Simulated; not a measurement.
# SiO2 (P3_121): the host for defect calculations

Aim: the runs on the perfect crystal SiO2 (P3_121) that a defect calculation needs first.

Calculated with an electronic-structure code; plane-wave PAW DFT, PBEsol; relaxation of the defect-free supercell in its symmetry; PAW set soft_1, in the first sound run; inputs show where later runs differ.

**1. The starting structure**

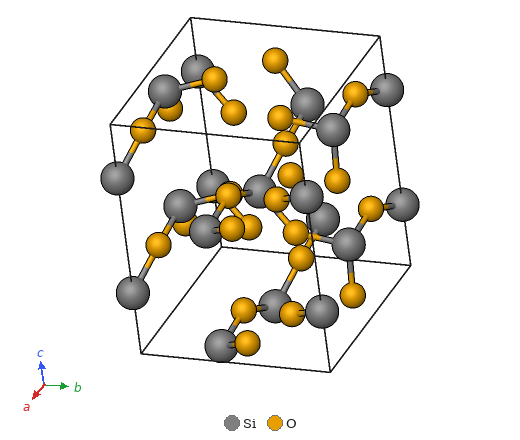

The cell as given, slightly off an axis (silicon grey, oxygen orange). Some periodic images of atoms are drawn too.

**2. Defect free supercell relaxed in its symmetry**

This cell, the one that will hold the defects, is built from the relaxed host. Its coarser k-points can move the atoms a little, so it is relaxed from the symmetric sites, as the reference for the test of stability.

File pristine.symmetric/input.yaml:

```yaml
crystal:
  lattice:
    - [-2.4742015218, 4.2854427439, 5.4413215853]
    - [4.9484030435, 0.0, 5.4413215853]
    - [4.9484030435, 8.5708854877, 0.0]
  atoms:
    - { symbol: Si, position: [0.0, 0.0, 0.2648580207] }
    - { symbol: Si, position: [0.5, 0.5, 0.0148580206] }
    - { symbol: Si, position: [0.0684753127, 0.598191354, 0.200904323] }
    - { symbol: Si, position: [0.5684753127, 0.098191354, 0.450904323] }
    - { symbol: Si, position: [0.4315246873, 0.901808646, 0.2842376564] }
    - { symbol: Si, position: [0.9315246873, 0.401808646, 0.0342376564] }
    - { symbol: O, position: [0.4653950339, 0.3199925218, 0.4735454913] }
    - { symbol: O, position: [0.9653950339, 0.8199925218, 0.2235454913] }
    - { symbol: O, position: [0.1929021967, 0.9258186923, 0.3308476456] }
    - { symbol: O, position: [0.6929021967, 0.4258186923, 0.0808476456] }
    - { symbol: O, position: [0.0197841029, 0.4322701194, 0.3565661963] }
    - { symbol: O, position: [0.5197841029, 0.9322701194, 0.1065661964] }
    - { symbol: O, position: [0.0346049661, 0.1800074782, 0.1162392691] }
    - { symbol: O, position: [0.5346049661, 0.6800074782, 0.3662392691] }
    - { symbol: O, position: [0.4802158971, 0.0677298806, 0.3325933075] }
    - { symbol: O, position: [0.9802158971, 0.5677298806, 0.0825933075] }
    - { symbol: O, position: [0.3070978033, 0.5741813077, 0.1402080901] }
    - { symbol: O, position: [0.8070978033, 0.0741813077, 0.3902080901] }
    - { symbol: Si, position: [0.0, 0.0, 0.7648580206] }
    - { symbol: Si, position: [0.5, 0.5, 0.5148580206] }
    - { symbol: Si, position: [0.0684753127, 0.598191354, 0.700904323] }
    - { symbol: Si, position: [0.5684753127, 0.098191354, 0.950904323] }
    - { symbol: Si, position: [0.4315246873, 0.901808646, 0.7842376564] }
    - { symbol: Si, position: [0.9315246873, 0.401808646, 0.5342376564] }
    - { symbol: O, position: [0.4653950339, 0.3199925218, 0.9735454913] }
    - { symbol: O, position: [0.9653950339, 0.8199925218, 0.7235454913] }
    - { symbol: O, position: [0.1929021967, 0.9258186923, 0.8308476456] }
    - { symbol: O, position: [0.6929021967, 0.4258186923, 0.5808476456] }
    - { symbol: O, position: [0.0197841029, 0.4322701194, 0.8565661964] }
    - { symbol: O, position: [0.5197841029, 0.9322701194, 0.6065661964] }
    - { symbol: O, position: [0.0346049661, 0.1800074782, 0.6162392691] }
    - { symbol: O, position: [0.5346049661, 0.6800074782, 0.8662392691] }
    - { symbol: O, position: [0.4802158971, 0.0677298806, 0.8325933075] }
    - { symbol: O, position: [0.9802158971, 0.5677298806, 0.5825933075] }
    - { symbol: O, position: [0.3070978033, 0.5741813077, 0.6402080901] }
    - { symbol: O, position: [0.8070978033, 0.0741813077, 0.8902080901] }
basis:
  ecutwfc: 420
  xc_grid: 2
hamiltonian:
  xc: pbesol
  pseudopotentials: { kind: paw, paw: { folder: soft_1 }, xc_functional: pbe }
kpoints:
  mp_grid: { grid: [1, 1, 1] }
scf:
  occupations: { method: fermi_dirac, width: 0.01 }
  max_iter: 100
  lower_state_search: "off"
output:
  forces: true
relax:
  f_tol: 0.015
  max_steps: 60
  escape_saddle: false
checkpoint:
  write: "../pristine.symmetric.run"
  compress: false
  write_wavefunctions: false
  write_every: 100000
```

Run with:

```console
$ dft run input.yaml --threads 8 --pin off --max-ram 18841MiB --backend cpu --events-out ev --progress --plain --runs-dir out
```

Numbers of over 12 decimals in the logs are rounded to 6 here.

Output:

```text
[... repeated set-up lines and file paths are left out, and long positions are rounded to six places ...]
Engine: dft, aarch64-unknown-linux-gnu
Pseudopotentials: kind: paw
Pseudopotential: Si, paw, valence charge 4, recommended cutoff 420 eV (normal), soft_1/Si.paw
Pseudopotential: O, paw, valence charge 6, recommended cutoff 420 eV (normal), soft_1/O.paw
Functional definition: PBEsol
  exchange = pbesol_x
  correlation = pbesol_c
Crystal: 36 atoms, lattice volume = 461.557 Å³
Basis set: ecut = 420 eV, 8991 PW (Γ), exchange–correlation on 100×100×144 points (8 copies of the dense FFT grid, shifted against one another)
Bands: 132, of which v1, the nominal top of the filled ones, is band 96 counted from 1 (95 counted from 0)
Symmetry: 4 space group operations
Space group: P3121 (ITA 152), of the structure as read, at distance tolerance 7.7e-5 Å
k-points: 1
Non-local potential: Si, projectors of the file, l = 0: 2, l = 1: 2, l = 2: 1
Non-local potential: O, projectors of the file, l = 0: 2, l = 1: 2, l = 2: 1
PAW form: soft (Blöchl's): semilocal exchange-correlation on the pseudo side does not see the compensation charge
PAW frozen core: Si, regenerated for the run's functional, and the local potential with it (the file was generated under x = pbe(κ = 0.804, μ = 0.219515), c = pbe(β = 0.066725))
PAW frozen core: O, regenerated for the run's functional, and the local potential with it (the file was generated under x = pbe(κ = 0.804, μ = 0.219515), c = pbe(β = 0.066725))
PAW one-centre angular grid: Si, 110 points (default); XC on 64 Gauss nodes
PAW one-centre angular grid: O, 110 points (default); XC on 64 Gauss nodes
Initial density: superposition of atomic densities (chi_scale 0.1, normalization cell, long waves kept (reshape's long-wave potential 0.01 eV rms))
Initial wavefunctions: pseudopotential atomic-orbital guess
Functional: x = pbesol(κ = 0.804, μ = 0.123457), c = pbesol(β = 0.046)
SCF iter   1: F=—  HF=-20976.660508 eV  |F-HF|=—  |Δ(HF+E_count)|=         —  Δρ=1.22e-1  dr2=6.22e1  ethr=3.10e-3  ⟨swp⟩=6.0  Hψ=591  notcnv=0  defer=8
preconditioner: auto → Resta (q_TF=auto, 2.357 Å⁻¹)  ε∞=2.8  [insulator: Δε(μ)=7.114 eV  Ē_g=17.818 eV  σ=0.010 eV  W_gap=1.00  n_scr=102 (ndim 8)  ℏωp=23.9 eV  f_vac=0.005  D(μ)=0.00/eV (n_scr^D=0)  ε∞_Penn≈2.8]
SCF iter   2: F=—  HF=-20959.723122 eV  |F-HF|=—  |Δ(HF+E_count)|=    1.69e1  Δρ=4.26e-2  dr2=3.50e0  ethr=3.10e-3  ⟨swp⟩=4.0  Hψ=326  notcnv=0  defer=32
SCF iter   3: F=—  HF=-20959.321256 eV  |F-HF|=—  |Δ(HF+E_count)|=   4.02e-1  Δρ=2.06e-2  dr2=1.07e0  ethr=1.82e-3  ⟨swp⟩=2.0  Hψ=104  notcnv=0  defer=32
SCF iter   4: F=—  HF=-20959.312488 eV  |F-HF|=—  |Δ(HF+E_count)|=   8.77e-3  Δρ=1.58e-3  dr2=1.06e-2  ethr=5.60e-4  ⟨swp⟩=3.0  Hψ=199  notcnv=0  defer=32
SCF iter   5: F=—  HF=-20959.331040 eV  |F-HF|=—  |Δ(HF+E_count)|=   1.86e-2  Δρ=5.02e-4  dr2=1.03e-3  ethr=5.50e-6  ⟨swp⟩=3.0  Hψ=204  notcnv=0  defer=32
SCF iter   6: F=—  HF=-20959.332202 eV  |F-HF|=—  |Δ(HF+E_count)|=   1.16e-3  Δρ=2.51e-4  dr2=2.28e-4  ethr=5.36e-7  ⟨swp⟩=2.0  Hψ=210  notcnv=0  defer=32
SCF iter   7: F=—  HF=-20959.332240 eV  |F-HF|=—  |Δ(HF+E_count)|=   3.88e-5  Δρ=7.93e-5  dr2=2.52e-5  ethr=1.19e-7  ⟨swp⟩=2.0  Hψ=190  notcnv=0  defer=32
SCF iter   8: F=-20959.332271 eV  HF=-20959.332269 eV  |F-HF|=2.04e-6  |Δ(HF+E_count)|=   2.91e-5  Δρ=1.40e-5  dr2=9.19e-7  ethr=2.93e-9  ⟨swp⟩=5.0  Hψ=491  notcnv=0
SCF 1 converged in 8 iterations: F = -20959.332271 eV  dr2 = 9.19e-7
  greatest PAW one-centre occupation: 0.858 electrons in one spin orbital (limit 2), on the O atom at site 29 (counted from 0), in its partial waves of l = 0
relax step   1: F+E_penalty+E_count = -20959.33227146 eV  Δ(F+E_penalty+E_count) = +0.000e0 eV  max|allowed force component| = 7.390e-2 eV/Å  Δτ_max = 0.0000 Å  (8 SCF iters, dr2 threshold 5.63e-6 eV, accepted)
[... the SCF cycles and remarks between the steps are left out from here to the last step ...]
relax step   2: F+E_penalty+E_count = -20959.33385386 eV  Δ(F+E_penalty+E_count) = -1.582e-3 eV  max|allowed force component| = 5.857e-2 eV/Å  Δτ_max = 0.0021 Å  (4 SCF iters, dr2 threshold 3.41e-7 eV, accepted)
relax step   3: F+E_penalty+E_count = -20959.33732363 eV  Δ(F+E_penalty+E_count) = -3.470e-3 eV  max|allowed force component| = 2.656e-2 eV/Å  Δτ_max = 0.0110 Å  (7 SCF iters, accepted)
relax step   4: F+E_penalty+E_count = -20959.33774005 eV  Δ(F+E_penalty+E_count) = -4.164e-4 eV  max|allowed force component| = 2.051e-2 eV/Å  Δτ_max = 0.0033 Å  (5 SCF iters, accepted)
relax step   5: F+E_penalty+E_count = -20959.33550478 eV  Δ(F+E_penalty+E_count) = +2.235e-3 eV  max|allowed force component| = 3.934e-2 eV/Å  Δτ_max = 0.0213 Å  (8 SCF iters, rejected (line search))
SCF iter   1: F=—  HF=-20959.340764 eV  |F-HF|=—  |Δ(HF+E_count)|=         —  Δρ=1.46e-3  dr2=8.10e-3  ethr=3.86e-5  ⟨swp⟩=3.0  Hψ=359  notcnv=0  defer=32
SCF iter   2: F=—  HF=-20959.338279 eV  |F-HF|=—  |Δ(HF+E_count)|=   2.49e-3  Δρ=7.26e-4  dr2=2.00e-3  ethr=4.22e-6  ⟨swp⟩=2.0  Hψ=219  notcnv=0  defer=32
SCF iter   3: F=—  HF=-20959.337645 eV  |F-HF|=—  |Δ(HF+E_count)|=   6.34e-4  Δρ=1.67e-4  dr2=9.67e-5  ethr=1.04e-6  ⟨swp⟩=2.0  Hψ=172  notcnv=0  defer=32
SCF iter   4: F=—  HF=-20959.338261 eV  |F-HF|=—  |Δ(HF+E_count)|=   6.16e-4  Δρ=6.71e-5  dr2=1.48e-5  ethr=5.04e-8  ⟨swp⟩=2.0  Hψ=190  notcnv=0  defer=32
SCF iter   5: F=—  HF=-20959.338261 eV  |F-HF|=—  |Δ(HF+E_count)|=   3.75e-7  Δρ=1.49e-5  dr2=1.01e-6  ethr=7.69e-9  ⟨swp⟩=2.0  Hψ=167  notcnv=0  defer=32
SCF iter   6: F=—  HF=-20959.338262 eV  |F-HF|=—  |Δ(HF+E_count)|=   7.63e-7  Δρ=9.11e-6  dr2=2.83e-7  ethr=5.27e-10  ⟨swp⟩=2.0  Hψ=192  notcnv=0  defer=32
SCF iter   7: F=-20959.338262 eV  HF=-20959.338262 eV  |F-HF|=1.17e-8  |Δ(HF+E_count)|=   1.92e-8  Δρ=1.36e-6  dr2=7.80e-9  ethr=5.21e-11  ⟨swp⟩=5.0  Hψ=478  notcnv=0
SCF 6 converged in 7 iterations: F = -20959.338262 eV  dr2 = 7.80e-9
relax step   6: F+E_penalty+E_count = -20959.33826229 eV  Δ(F+E_penalty+E_count) = -5.222e-4 eV  max|allowed force component| = 1.141e-2 eV/Å  Δτ_max = 0.0072 Å  (7 SCF iters, accepted)
SCF converged after 7 iterations
Free energy (F): -20959.338262 eV
Harris-Foulkes:  -20959.338262 eV  (|F-HF|=1.17e-8)
Internal energy: -20959.338262 eV  (E = F + TS)
E sigma→0 (E₀):  -20959.338262 eV
Fermi energy:    5.038592 eV
--- Per-component energies (eV) ---
  E_band       = -866.621951
  E_kinetic    = 4647.055397
  E_local      = -11757.640676  (includes V_loc(G=0)·N_el)
  E_nonlocal   = 1530.155117
  E_hartree    = 4286.851644
  E_xc         = -2379.471154
  E_vxc        = -2766.145070  (∫ρ·V_xc dr)
  E_paw        = -9768.147155  (= ΣΔE_a)
  E_vpaw       = -1093.771633  (= ΣTr[D̂ρ^β])
  E_aug_tail   = 0.020072  (compensation charges beyond the density's cutoff)
  E_ewald      = -7519.387145
  E_core_change = 1.225638  (= ΣΔE_core)
  E_smearing   = -0.000000  (= −TS)
  E_closure    = 0.000000  (closes the sum)
  Σ components = -20959.338262   (vs F -20959.338262, Δ=0.00e0)
--- Forces (eV/Å), atoms counted from 1 ---
  atom   1  Si     0.00538993    -0.00400899    -0.01141436
  atom   2  Si     0.00538993    -0.00400899    -0.01141436
  atom   3  Si    -0.00901800     0.00420155     0.00353422
  atom   4  Si    -0.00901800     0.00420155     0.00353422
  atom   5  Si     0.00139241     0.00242984    -0.00156119
  atom   6  Si     0.00139241     0.00242984    -0.00156119
  atom   7  O      0.00655637     0.00077340     0.00344218
  atom   8  O      0.00655637     0.00077340     0.00344218
  atom   9  O     -0.00187741     0.00757998     0.01103335
  atom  10  O     -0.00187741     0.00757998     0.01103335
  atom  11  O     -0.00244396    -0.00470757     0.00151922
  atom  12  O     -0.00244396    -0.00470757     0.00151922
  atom  13  O     -0.00147970    -0.00248848     0.00490752
  atom  14  O     -0.00147970    -0.00248848     0.00490752
  atom  15  O      0.00040015    -0.00015229    -0.00720193
  atom  16  O      0.00040015    -0.00015229    -0.00720193
  atom  17  O      0.00107889    -0.00362732    -0.00425870
  atom  18  O      0.00107889    -0.00362732    -0.00425870
  atom  19  Si     0.00538993    -0.00400899    -0.01141436
  atom  20  Si     0.00538993    -0.00400899    -0.01141436
  atom  21  Si    -0.00901800     0.00420155     0.00353422
  atom  22  Si    -0.00901800     0.00420155     0.00353422
  atom  23  Si     0.00139241     0.00242984    -0.00156119
  atom  24  Si     0.00139241     0.00242984    -0.00156119
  atom  25  O      0.00655637     0.00077340     0.00344218
  atom  26  O      0.00655637     0.00077340     0.00344218
  atom  27  O     -0.00187741     0.00757998     0.01103335
  atom  28  O     -0.00187741     0.00757998     0.01103335
  atom  29  O     -0.00244396    -0.00470757     0.00151922
  atom  30  O     -0.00244396    -0.00470757     0.00151922
  atom  31  O     -0.00147970    -0.00248848     0.00490752
  atom  32  O     -0.00147970    -0.00248848     0.00490752
  atom  33  O      0.00040015    -0.00015229    -0.00720193
  atom  34  O      0.00040015    -0.00015229    -0.00720193
  atom  35  O      0.00107889    -0.00362732    -0.00425870
  atom  36  O      0.00107889    -0.00362732    -0.00425870
  max |Σ_I F_I| component: 5.27e-6 eV/Å
--- Relaxed structure (6 steps of the walk, 5 accepted, 0 SCFs on fresh bases) ---
  F+E_penalty+E_count = -20959.33826229 eV   max|allowed force component| = 1.141e-2 eV/Å
  atoms:
    - { symbol: Si, position: [-0.000533, 0.000197, 0.264721] }
    - { symbol: Si, position: [0.499467, 0.500197, 0.014721] }
    - { symbol: Si, position: [0.068681, 0.598331, 0.201096] }
    - { symbol: Si, position: [0.568681, 0.098331, 0.451096] }
    - { symbol: Si, position: [0.431678, 0.901879, 0.284111] }
    - { symbol: Si, position: [0.931678, 0.401879, 0.034111] }
    - { symbol: O, position: [0.464205, 0.318941, 0.475546] }
    - { symbol: O, position: [0.964205, 0.818941, 0.225546] }
    - { symbol: O, position: [0.193444, 0.925336, 0.329210] }
    - { symbol: O, position: [0.693444, 0.425336, 0.079210] }
    - { symbol: O, position: [0.021988, 0.431914, 0.356736] }
    - { symbol: O, position: [0.521988, 0.931914, 0.106736] }
    - { symbol: O, position: [0.033549, 0.179332, 0.115609] }
    - { symbol: O, position: [0.533549, 0.679332, 0.365609] }
    - { symbol: O, position: [0.479858, 0.067557, 0.333184] }
    - { symbol: O, position: [0.979858, 0.567557, 0.083184] }
    - { symbol: O, position: [0.307130, 0.576513, 0.139788] }
    - { symbol: O, position: [0.807130, 0.076513, 0.389788] }
    - { symbol: Si, position: [-0.000533, 0.000197, 0.764721] }
    - { symbol: Si, position: [0.499467, 0.500197, 0.514721] }
    - { symbol: Si, position: [0.068681, 0.598331, 0.701096] }
    - { symbol: Si, position: [0.568681, 0.098331, 0.951096] }
    - { symbol: Si, position: [0.431678, 0.901879, 0.784111] }
    - { symbol: Si, position: [0.931678, 0.401879, 0.534111] }
    - { symbol: O, position: [0.464205, 0.318941, 0.975546] }
    - { symbol: O, position: [0.964205, 0.818941, 0.725546] }
    - { symbol: O, position: [0.193444, 0.925336, 0.829210] }
    - { symbol: O, position: [0.693444, 0.425336, 0.579210] }
    - { symbol: O, position: [0.021988, 0.431914, 0.856736] }
    - { symbol: O, position: [0.521988, 0.931914, 0.606736] }
    - { symbol: O, position: [0.033549, 0.179332, 0.615609] }
    - { symbol: O, position: [0.533549, 0.679332, 0.865609] }
    - { symbol: O, position: [0.479858, 0.067557, 0.833184] }
    - { symbol: O, position: [0.979858, 0.567557, 0.583184] }
    - { symbol: O, position: [0.307130, 0.576513, 0.639788] }
    - { symbol: O, position: [0.807130, 0.076513, 0.889788] }
```

Wall time 3.5 s (8 threads of Arm Neoverse V2, shared host); peak memory 0.52 GiB.

Step by step:

| step | energy less that of the first step (eV) | largest force component (eV/Å) |
| --- | --- | --- |
| 1 | 0.0000 | 0.0739 |
| 2 | -0.0016 | 0.0586 |
| 3 | -0.0051 | 0.0266 |
| 4 | -0.0055 | 0.0205 |
| 5 | -0.0032 | 0.0393 |
| 6 | -0.0060 | 0.0114 |

Relaxation step 5 was tried and not accepted.

Forces are held to the 4 operations that the run works with; a distortion that breaks them can't arise in this run.

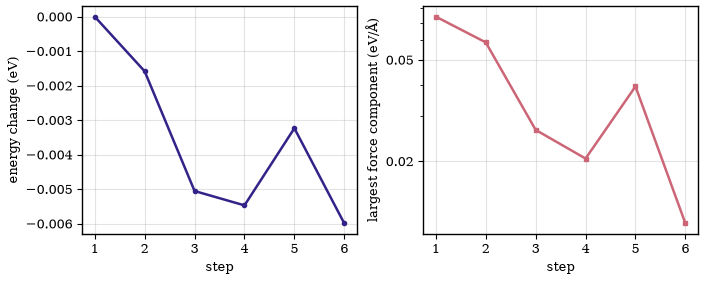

Energy and largest force along the relaxation.

The atoms that moved most (Å):

| atom | dx | dy | dz | length |
| --- | --- | --- | --- | --- |
| O26 | 0.008 | 0.012 | -0.012 | 0.019 |
| O8 | 0.008 | 0.012 | -0.012 | 0.019 |
| O25 | 0.008 | 0.012 | -0.012 | 0.019 |
| O7 | 0.008 | 0.012 | -0.012 | 0.019 |
| O10 | -0.012 | -0.012 | 0.000 | 0.017 |
| O9 | -0.012 | -0.012 | 0.000 | 0.017 |
| O28 | -0.012 | -0.012 | 0.000 | 0.017 |
| O27 | -0.012 | -0.012 | 0.000 | 0.017 |

Final coordinates:

```xyz
36
Lattice="-2.4742 4.2854 5.4413 4.9484 0.0000 5.4413 4.9484 8.5709 0.0000" Properties=species:S:1:pos:R:3 pbc="T T T"
Si    1.3122    2.2666   -0.0018
Si    1.3122    2.2666    5.4395
Si    3.7860    2.0179    3.6294
Si    1.3118    6.3033    3.6294
Si    4.8007    4.2850    7.2563
Si   -0.1477    4.2850    7.2563
O     2.7829    6.0652    4.2614
O     2.7829    6.0652    9.7027
O     5.7294    3.6506    6.0876
O     0.7810    3.6506    6.0876
O     3.8482    3.1518    2.4698
O     3.8482    3.1518    7.9111
O     1.3765    1.1346    1.1584
O     3.8507    5.4201    6.5997
O     0.7958    4.9121    2.9787
O     0.7958    4.9121    8.4200
O     2.7846    2.5143    4.8082
O     0.3104    6.7997    4.8082
Si    3.7864    6.5521   -0.0018
Si    3.7864    6.5521    5.4395
Si    6.2602    6.3033    3.6294
Si    3.7860   10.5888    3.6294
Si    7.2749    8.5705    7.2563
Si    2.3265    8.5705    7.2563
O     5.2571   10.3506    4.2614
O     5.2571   10.3506    9.7027
O     8.2036    7.9361    6.0876
O     3.2552    7.9361    6.0876
O     6.3224    7.4372    2.4698
O     6.3224    7.4372    7.9111
O     3.8507    5.4201    1.1584
O     6.3249    9.7055    6.5997
O     3.2700    9.1975    2.9787
O     3.2700    9.1975    8.4200
O     5.2588    6.7997    4.8082
O     2.7846   11.0852    4.8082
```

[end of part 1 of 2]

[Logs are printed without paths, hosts, clocks, repeated set-up lines and the standing remarks that a program may print on its own settings, such as how far it seeks lower states.]

[Hosts, paths, dates, database ids (printed as entryN), source tags and the programs' standing remarks are cut or masked in the printed files.]

[Runs of the host that timed out are not shown.]

[For some hosts the program warned that the k-mesh of the response run may be too coarse for force constants and the static dielectric constant; such warnings are not always shown.]
